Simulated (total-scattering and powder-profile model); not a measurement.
# What X-rays and neutrons weigh differently in LiCuSbO₄

LiCuSbO₄ in the orthorhombic space group Imma, with a = 5.859 Å, b = 6.104 Å and c = 9.151 Å (computed by DFT). Both functions were computed from this structure, cut at Q = 35 Å⁻¹.

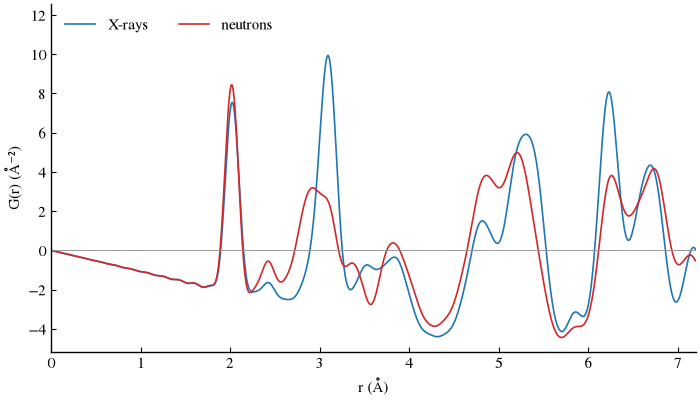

Every pair of atoms contributes at the same distance to both curves, but not with the same weight, since it counts by the product of what both atoms scatter. Sb–Sb pairs, nearest at 3.05 Å, have a weight of 9.64 with X-rays and 1.27 with neutrons (1 would be a pair of average scatterers). X-rays weigh atoms by their electrons (Sb 51, Cu 29, O 8 and Li 3), neutrons by nuclear scattering lengths (Sb 5.6 fm, Cu 7.7 fm, O 5.8 fm and Li −1.9 fm). The structure is taken as given: this run doesn't tell whether it is the form that the compound takes at room conditions.
